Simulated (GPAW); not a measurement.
# The refractive index n and extinction coefficient k of AlAs

AlAs (space group F4̄3m, No. 216), a = 5.661 Å. GPAW computed the response with PBE, in the random-phase approximation with local fields, on a mesh of 13 × 13 × 13 k-points, with Lorentzian lines of 0.24 eV full width, widened afterwards by a Gaussian of 0.44 eV to dampen the ripples of the k-mesh. The curves follow from the dielectric function.

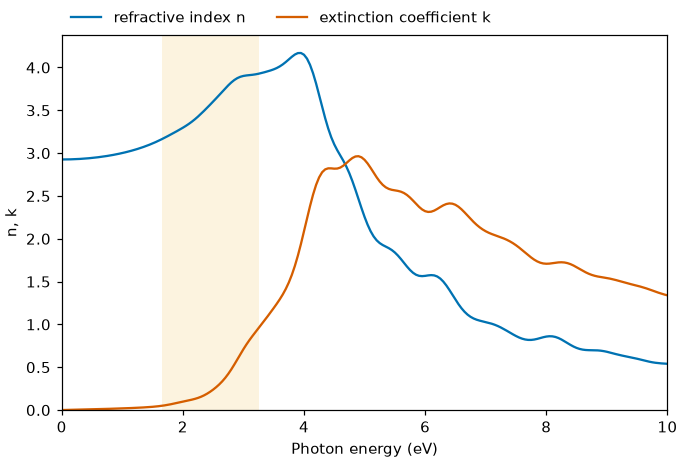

Far below the gap n is 2.92, and at 1 eV it has grown to 3.00. The smallest vertical gap on the mesh is 2.06 eV. n is largest at 4.0 eV, with 4.17. k, which sets how fast the wave dies away, is largest at 4.9 eV (2.96). Past its maximum n falls steeply while k is large: the anomalous dispersion of a strong absorption band. Visible light is shaded.

Small bumps, above all near the onset, can be left over from the k-mesh. The attraction between electron and hole is left out; it would move strength to lower energies. The smallest gap of all, 1.46 eV on the mesh, is indirect; the weak absorption that sets in there needs phonons and is missing here. PBE as a rule gives too small gaps, so direct absorption probably starts at a higher energy in the real crystal.

Wall times in the study that this comes from, which may hold more runs than are used here (GPAW, PBE, AlAs, 2 atoms, cutoff 550 eV), all on 1 thread of Arm Neoverse V2, shared host:

| run | k-mesh | local-field cutoff | wall time |
| --- | --- | --- | --- |
| SCF | 7×7×7 | – | 4.3 s |
| states at fixed density | 13×13×13 | – | 84 s |
| dielectric function | 13×13×13 | 70 eV | 7.5 s |

Each time is that of one step. Some steps read the files of earlier runs, which need not all be listed here.
